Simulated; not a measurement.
# Charge state +2 of C_Si (site 1) in SiC (P6_3mc), part 2 of 2

Aim: the structure, spin and electronic states of C_Si (site 1) in SiC (P6_3mc) with charge +2. The model is a cell of 108 host atoms with 1 Si taken out and 1 C put in.

Plane-wave PAW DFT, r2SCAN; relaxation and single points of a defect supercell at fixed charge in a uniform background.

So far: Set-up; Relaxing the atoms, r2SCAN.

## 2. Relaxing the atoms, r2SCAN (continued)

Level of this step: plane-wave PAW DFT, r2SCAN; relaxation of all atoms of a defect supercell at fixed charge in a uniform background; PAW set soft_1.

Relaxation path:

```csv
step,energy less that of the first step (eV),largest force component (eV/Å)
1,0.0000,2.3899
2,-3.2634,1.4458
3,-4.2852,0.1580
4,-4.2930,0.0810
5,-4.2938,0.0225
6,-4.2939,0.0092
```

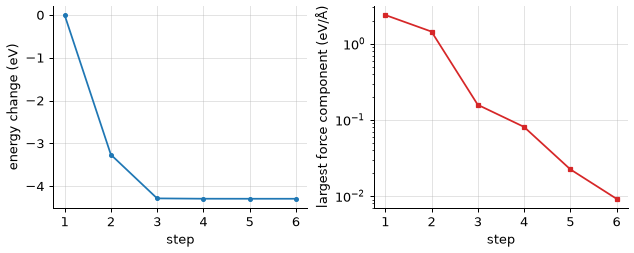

Energy and largest force along the relaxation.

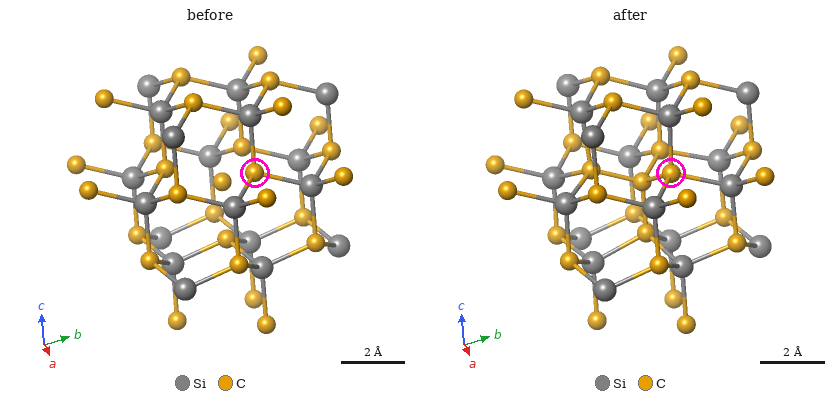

Before and after: the atoms that start within 5 Å of the centre. C107, which moves most, is ringed if it is among them.

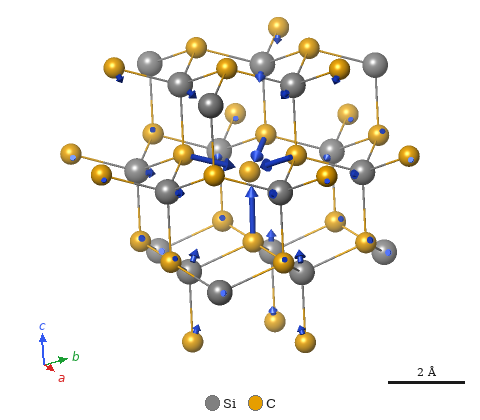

Displacements in the relaxation from the typed sites near the centre, exaggerated, the mean shift taken out; the longest in the cell stands for 0.21 Å.

The atoms that moved most (Å, from the sites as typed, ahead of the random displacement, the mean shift of all atoms taken out):

```csv
atom,dx,dy,dz,length
C107,-0.176,-0.093,-0.068,0.211
C104,-0.012,0.007,0.208,0.209
C59,-0.009,0.196,-0.067,0.207
C71,0.146,-0.085,-0.065,0.181
Si50,-0.018,0.027,0.053,0.063
Si98,-0.032,0.003,0.053,0.061
Si62,-0.002,0.002,0.053,0.053
Si63,0.035,-0.019,-0.034,0.052
```

The largest force component ends at 0.0092 eV/Å, within the tolerance of 0.02 eV/Å. The energy fell by 4.29 eV, counted from the randomly displaced start.

Neighbours of C101 at the end:

```csv
atom,distance (Å)
C107,1.674
C59,1.680
C104,1.687
C71,1.706
Si50,3.025
Si98,3.025
Si63,3.032
Si99,3.035
Si51,3.035
Si29,3.039
Si89,3.039
Si62,3.043
Si5,3.045
Si53,3.047
Si65,3.051
Si77,3.051
```

Among the atoms that came to bonding distance: C59–C101 1.68 Å (from 1.89); C71–C101 1.71 Å (from 1.89); C104–C101 1.69 Å (from 1.89).

## 3. Single point

Defect states can disperse in a cell of this size, so the energy is taken again at a 2×2×2 shifted mesh, on the relaxed structure. This run also reports how far each state near the gap is spread, and the spin density at the nuclei.

The sampling is now a 2×2×2 shifted mesh.

qp2_M2.point/input.yaml reads:

```yaml
crystal:
  checkpoint: "../qp2_M2.relax.run"
  host: checkpoint
total_charge: 2
basis:
  ecutwfc: 500
  xc_grid: 2
hamiltonian:
  xc: r2scan
  pseudopotentials: { kind: paw, paw: { folder: soft_1 } }
kpoints:
  mp_grid: { grid: [2, 2, 2], shift: [0.5, 0.5, 0.5] }
magnetization:
  spin_polarized: true
  initial_magnetization: 2
  spin_locking: { lock_magnetization: hard }
scf:
  occupations: { method: fermi_dirac, width: 0.01 }
  max_iter: 60
output:
  forces: true
  eigenvalues: true
  charged_corrections:
    epsilon: [7.09, 7.09, 7.35]
    static_epsilon: [10.43, 10.43, 10.95]
    defect_position: [0.666667, 0.666667, 0.499722]
  eigenstates: { localisation: true }
  populations: true
  efg: {}
checkpoint:
  read: "../qp2_M2.relax.run"
  write: "../qp2_M2.point.run"
  compress: false
  write_wavefunctions: false
  write_every: 100000
```

The run is started by

```
dft run input.yaml --threads 4 --pin off --max-ram 15073MiB --backend cpu --events-out ev --progress --plain --runs-dir out
```

Numbers of over 12 decimals in the logs are rounded to 6 here.

Log:

```text
[...]
crystal.checkpoint: the structure is that of <dir>, a `relax` run, at its step 6: its result, under r2scan at a charge of 2 e; 108 atoms read, 0 with a starting moment; crystal.structure_sha256 for this input is
[...]
Crystal: 108 atoms, lattice volume = 1116.095 Å³
Basis set: ecut = 500 eV, 28399 PW (Γ), exchange–correlation on 144×144×240 points (8 copies of the dense FFT grid, shifted against one another)
Bands: 324, of which v1, the nominal top of the filled ones, is band 215 counted from 1 (214 counted from 0)
Symmetry: 1 space group operations
[...]
k-points: 4 of 8 (time reversal used)
[...]
Stability of the state it starts from, as read at its close in the collinear treatment: not read, because the mixer in use, unlike msr1, does not test its closes by its own steps (another_mixer); its run was given moments
Starting moments: Σ|m| = 2 μB on 108 of 108 sites; this step starts from the density that it was given
[...]
SCF iter  11: F=-47758.818176 eV  HF=-47758.818176 eV  |F-HF|=4.31e-9  |Δ(HF+E_count)|=   2.18e-8  Δρ=6.06e-7 (↑6.06e-7 ↓6.01e-7)  dr2=1.13e-8  dr2_τ=6.19e-11  dr2_m=1.79e-10  M=2.000 μB ∫|m|=2.274 μB  ethr=1.14e-11  ⟨swp⟩=3.2  Hψ=5770  notcnv=0
SCF 1 converged in 11 iterations: F = -47758.818176 eV  dr2 = 1.13e-8
[...]
this state was not tested for a lower state beside it, because the mixer in use, unlike msr1, does not test its closes by its own steps (another_mixer; see scf.mixing.algorithm and scf.lower_state_search)
SCF converged after 11 iterations
Magnetization: 2.0000 μB (216.0000 up, 214.0000 down)
Absolute magnetization: 2.2799 μB (∫|ρ↑−ρ↓|, with the PAW one-centre terms)
[...]
Per-site moments (μB) at R_I (Å): [(0.000990835, 0.777537), (0.00136538, 0.776262), (0.000996903, 0.777100), [... 105 left out ...]
Free energy (F): -47758.818176 eV
[...]
Internal energy: -47758.817491 eV  (E = F + TS)
E sigma→0 (E₀):  -47758.817833 eV
Entropy (-TS):   -0.000685 eV (-0.006 meV/atom)
Fermi energy:    9.134967 (↑ 10.614598, ↓ 9.049142) eV
[...]
--- Forces (eV/Å), atoms counted from 1 ---
  atom   1  Si    -0.09355100     0.05333556    -0.00869667
  atom   2  Si     0.13065722    -0.08227378     0.00927746
  [... 47 atoms left out ...]
  atom  50  Si     0.18762180    -0.12192143     0.02414610
  atom  51  Si    -0.11894012     0.04619976     0.02379153
  [... 7 atoms left out ...]
  atom  59  C      0.09152884    -0.16859868    -0.05842901
  [... 3 atoms left out ...]
  atom  63  Si    -0.09713835     0.02826013     0.05347035
  [... 7 atoms left out ...]
  atom  71  C      0.20410993    -0.09667626    -0.04187212
  [... 17 atoms left out ...]
  atom  89  Si    -0.09698425     0.10912345     0.04877068
  [... 8 atoms left out ...]
  atom  98  Si     0.17769000    -0.11240339     0.02806456
  [... 2 atoms left out ...]
  atom 101  C     -0.26212350     0.11851479     0.07419026
  [... 2 atoms left out ...]
  atom 104  C     -0.09458686     0.06578279    -0.01126479
  [... 2 atoms left out ...]
  atom 107  C      0.23247057     0.05748647    -0.04873404
  [... 1 atom left out ...]
  max |Σ_I F_I| component: 5.30e-2 eV/Å
--- PAW observables at the nuclei: V_zz in 10²¹ V/m², potentials from the cell's mean, atoms counted from 1 ---
  [... 98 lines on atoms farther from the defect left out ...]
  atom  50  Si V_zz =    +0.752419   η = 0.3769   by run symmetry: allowed
            electrostatic potential = -1361.349467 V   contact ρ = 12851.024801 e/Å³   contact ρ_s (e/Å³): all electrons -0.096898, valence -0.092848
  atom  51  Si V_zz =    +0.647343   η = 0.7587   by run symmetry: allowed
[...]
atom  59  C  V_zz =    +2.201163   η = 0.0112   by run symmetry: allowed
[...]
atom  63  Si V_zz =    -0.503566   η = 0.9467   by run symmetry: allowed
[...]
atom  71  C  V_zz =    +2.187624   η = 0.1202   by run symmetry: allowed
[...]
atom  89  Si V_zz =    -0.926857   η = 0.5485   by run symmetry: allowed
[...]
atom  98  Si V_zz =    +0.734762   η = 0.4531   by run symmetry: allowed
[...]
atom 101  C  V_zz =    +0.178349   η = 0.4634   by run symmetry: allowed
[...]
atom 104  C  V_zz =    +2.365501   η = 0.1430   by run symmetry: allowed
[...]
atom 107  C  V_zz =    +2.171820   η = 0.0107   by run symmetry: allowed
[...]
F Makov-Payne    = n/a  (the rows are of the electrons' constant alone; dft place-levels tells what screens the charge)
[...]
--- Band table (eV; the first three rows and the last of 8) ---
[...]
[... further k-points left out ...]
--- Löwdin populations: 108 sites ---
  site symbol       q [e]    m [muB]
     0     Si      2.9205    -0.0050
     1     Si      2.9163    -0.0050
  [... 47 atoms left out ...]
    49     Si      2.9414    -0.0052
    50     Si      2.9586    -0.0051
  [... 7 atoms left out ...]
    58      C      4.6684     0.0503
  [... 3 atoms left out ...]
    62     Si      2.9568    -0.0055
  [... 7 atoms left out ...]
    70      C      4.6747     0.0536
  [... 17 atoms left out ...]
    88     Si      2.9591    -0.0053
  [... 8 atoms left out ...]
    97     Si      2.9413    -0.0052
  [... 2 atoms left out ...]
   100      C      3.8849    -0.0043
  [... 2 atoms left out ...]
   103      C      4.6853     0.0560
  [... 2 atoms left out ...]
   106      C      4.6664     0.0510
  [... 1 atom left out ...]
  spilling = 0.009857 (of n_electrons = 430.000000)
```

Wall time 7.7 min (4 threads of Arm Neoverse V2, shared host); peak memory 9.1 GiB.

Under r2SCAN at a 2×2×2 shifted mesh the largest force component on this structure is 0.26 eV/Å, so it isn't at rest in these settings.

States next to the filling edge at the first k-point, on the run's own zero (eigenstates.tsv). The participation number counts the atoms that a state is spread over, of 108; bands count from 0.

```csv
spin,band,energy (eV),occupation,participation,largest share on,share
down,209,8.591,1.00,77.2,C104,0.03
down,210,8.609,1.00,75.1,C10,0.03
down,211,8.769,1.00,70.9,C7,0.03
down,212,8.862,1.00,74.9,C31,0.02
down,213,8.873,1.00,71.1,C59,0.03
down,214,9.007,0.99,77.3,C107,0.03
down,215,9.135,0.00,80.9,C107,0.02
down,216,12.201,0.00,100.2,Si28,0.02
down,217,12.221,0.00,100.5,Si4,0.02
down,218,12.463,0.00,95.8,Si40,0.02
down,219,12.511,0.00,92.8,Si75,0.02
up,210,8.553,1.00,76.0,C10,0.03
up,211,8.722,1.00,71.4,C43,0.03
up,212,8.803,1.00,74.9,C31,0.02
up,213,8.812,1.00,71.4,C59,0.03
up,214,8.960,1.00,79.2,C107,0.03
up,215,9.069,1.00,81.2,C107,0.02
up,216,12.184,0.00,100.3,Si28,0.02
up,217,12.204,0.00,100.4,Si4,0.02
up,218,12.445,0.00,95.7,Si40,0.02
up,219,12.493,0.00,92.8,Si75,0.02
up,220,12.775,0.00,104.9,Si64,0.01
```

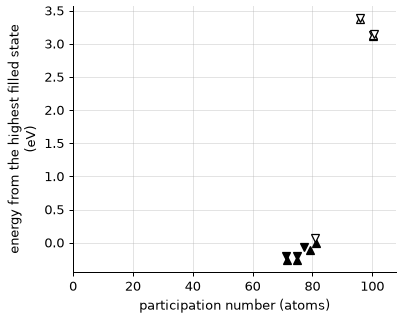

States next to the filling edge at the first k-point: energy against spread. Filled marks are occupied, open marks empty; triangles up and down are the spins.

Under r2SCAN at the first k-point of a 2×2×2 shifted mesh, the highest filled state is spin up, spread over 81 of 108 atoms, and the lowest empty one, 0.07 eV above it, is spin down, spread over 81 of 108 atoms.

Löwdin populations of the atoms near the centre, and their excess over far atoms of the same element, which can also hold differences between inequivalent host sites (the log counts sites from 0):

```csv
atom,distance from the centre (Å),electrons,excess
C101,0.00,3.885,-1.069
C59,1.68,4.668,-0.285
C107,1.68,4.666,-0.287
C104,1.68,4.685,-0.268
C71,1.71,4.675,-0.279
Si50,3.02,2.941,0.010
Si98,3.02,2.941,0.010
Si51,3.03,2.959,0.027
```

The atoms' spheres hold 1.41 of the 2 μB, none over 0.04 μB.

Contact couplings A = (2/3) μ0 ge μB gN μN ρs / (2S h), for each element's most abundant magnetic isotope:

```csv
atom,isotope,distance from the centre (Å),contact spin density (e/Å³),A (MHz)
Si98,29Si,3.02,-0.0971,6.4
Si50,29Si,3.02,-0.0969,6.4
Si77,29Si,3.06,-0.0949,6.2
Si65,29Si,3.05,-0.0948,6.2
Si62,29Si,3.04,-0.0927,6.1
Si29,29Si,3.04,-0.0909,6.0
Si5,29Si,3.05,-0.0908,6.0
Si89,29Si,3.04,-0.0904,6.0
Si53,29Si,3.04,-0.0901,5.9
Si99,29Si,3.04,-0.0891,5.9
```

From the caveats of place-levels on the r2SCAN run of this state at a 2×2×2 shifted mesh, each cut to its opening words:

- charge +2 (2 μB): it parts from the run at its places by a charge that spreads by about 3.4 Å along one vector (1.4 Å or more is wide), by its potential at epsilon [7.09, 7.09, [...]
- charge +2 (2 μB): its alignment with the host at atomic sites is doubtful: the mean over the far sites moves by +0.1643 eV from their farther parts to their nearer, more than [...]
- charge +2 (2 μB): the host's ions (past the first shell or, of a walk that freed a part, those that it held) aren't shown at rest: they stand up to 0.061 Å off their sites, 0.89 [...]
- charge +2 (2 μB): its sublattices stand up to 0.0137 Å off the host's, which by the two runs' forces adds about +0.02 eV to its energy against the host's, and moves the band [...]
- charge +2 (2 μB): its moments are held at its close (magnetization.spin_locking), by a field of 0.086 eV a Bohr magneton, and its energy and levels are of the state that this [...]
- charge +2 (2 μB): flagged: stability check not made

## 4. Results

```
charge                                                                 : +2
total moment                                                           : 2.00 μB, locked in the input
energy over the lowest state of this charge, uncorrected               : 0.08 eV
energy gained in the first finished relaxation of this state as set up : 4.29 eV, from the randomly displaced start
largest displacement from the ideal sites                              : 0.21 Å
neighbours of C101                                                     : C 1.67, C 1.68, C 1.69, C 1.71, Si 3.03, Si 3.03, Si 3.03, Si 3.03, Si 3.04, Si 3.04, Si 3.04, Si 3.04, Si 3.04, Si 3.05 Å
move of C101 off its site                                              : 0.00 Å
highest filled state at the first k-point                              : spin up, spread over 81 of 108 atoms
lowest empty state at the first k-point                                : 0.07 eV above it, spin down, spread over 81 of 108 atoms
```

At charge +2 the cell relaxes by 4.29 eV from its start (a figure that depends in part on that start) in its first finished relaxation; after the last one (r2SCAN) atoms stand up to 0.21 Å from the ideal sites; at the first k-point the highest filled state is spread over 81 of 108 atoms and the lowest empty one lies 0.07 eV above it. place-levels (r2SCAN) holds charge +2 at 0 μB (lowest) and 2 μB (0.08 eV over the lowest), and puts (+2/+1) at 0.00 eV (with band filling) above the valence top, with a gap of 2.37 eV. Another run of this charge, with another spin or start, lies 0.08 eV lower under r2SCAN at a 2×2×2 shifted mesh, a margin that sampling or further relaxation can turn. The energy fell by 4.294 eV from the randomly displaced start; against the sites as typed, C107 ends farthest off, by 0.21 Å, once the mean shift is taken out. Under r2SCAN the spin or a carrier reads as spread out; as far as it is, those hyperfine couplings shrink as the cell grows and aren't those of a centre alone. Keep in mind: r2SCAN makes the gap too small and tends to spread out bound carriers; force components of up to 0.26 eV/Å remain in a run at the final settings.

[Logs are printed without paths, hosts, clocks, repeated set-up lines and the standing remarks that a program may print on its own settings, such as how far it seeks lower states.]

[Hosts, paths, dates, database ids (printed as entryN), source tags and the programs' standing remarks are cut or masked in the printed files.]

[A defect's name tells the site on which it was built; relaxed atoms can leave that site.]

[For some hosts the program warned that the k-mesh of the response run may be too coarse for force constants and the static dielectric constant; such warnings are not shown here.]
